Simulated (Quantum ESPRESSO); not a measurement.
# TiSi₂: electron bands

Zhiqinite (TiSi₂) (space group Fddd, No. 70); a = 4.773 Å, b = 8.236 Å and c = 8.523 Å. These bands were taken from a PBE calculation by Quantum ESPRESSO (a plane-wave cutoff of 544 eV and 10 × 10 × 10 k-points). Dots are the computed points. Zero is the Fermi level.

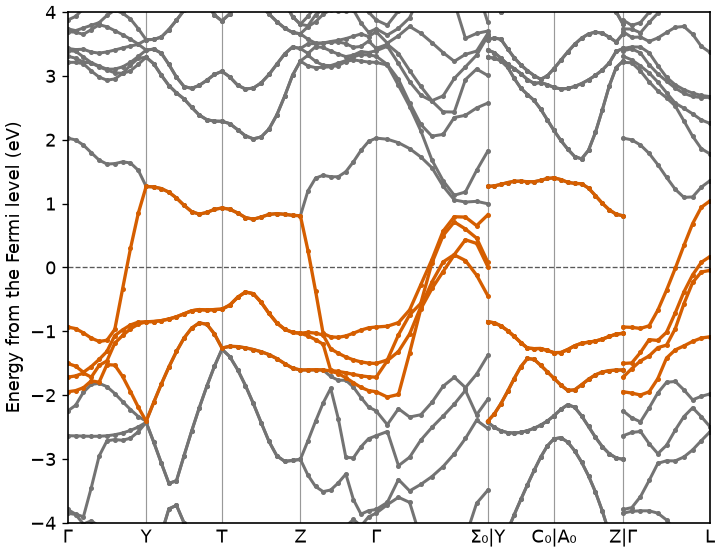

There is no gap: four bands pass through the Fermi level on the path. The lowest of them runs from −2.41 eV at Y to 0.20 eV between Σ₀ and Γ (about 30 % of the way from Σ₀). Another, higher up, runs from −1.72 eV at Γ to 0.43 eV between Σ₀ and Γ (about 20 % of the way from Σ₀).

Measured cost of this study's runs, whether or not they are used above (Quantum ESPRESSO's pw.x, PBE, TiSi2, 6 atoms, cutoff 544.2 eV), all on 2 MPI ranks of Arm Neoverse V1, shared host:

| run | k-mesh | wall time |
| --- | --- | --- |
| SCF | 10×10×10 | 2.9 min |
| bands at fixed density | – | 88 s |

Each time is that of one step. Some steps read the files of earlier runs, which need not all be listed here.

[This study's Quantum ESPRESSO runs used version 7.5.]
